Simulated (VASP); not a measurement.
# Structure of Yb

Yb in the cubic space group Fm3̄m; a = 5.283 Å. The picture shows the structure after relaxing cell and atoms with PBEsol in VASP.

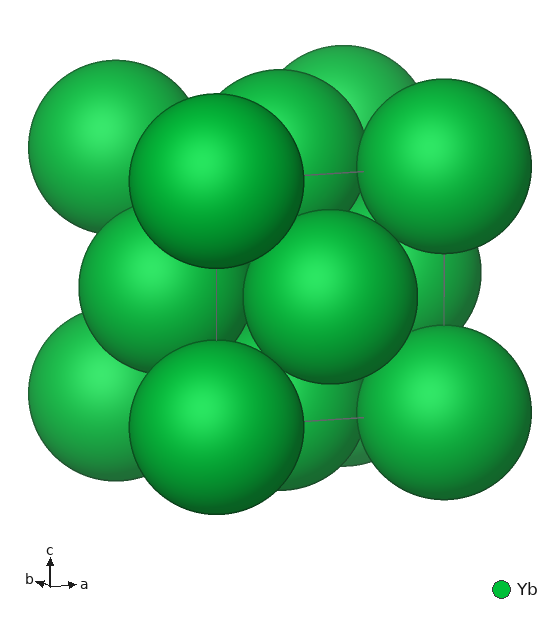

Balls are drawn so that nearest neighbours touch.

Each Yb has twelve Yb neighbours, 3.74 Å away, at the corners of a regular cuboctahedron.

With 4 formula units in a cell of 147.4 Å³ the density is 7.80 g/cm³.

Cost of the run (VASP, cell relaxation, PBEsol, spin-polarised, Yb, 1 atom, k-mesh 16×16×16, cutoff 520 eV): 69 s of wall time on 4 MPI ranks of AMD EPYC 7R43 (Zen 3), shared host.
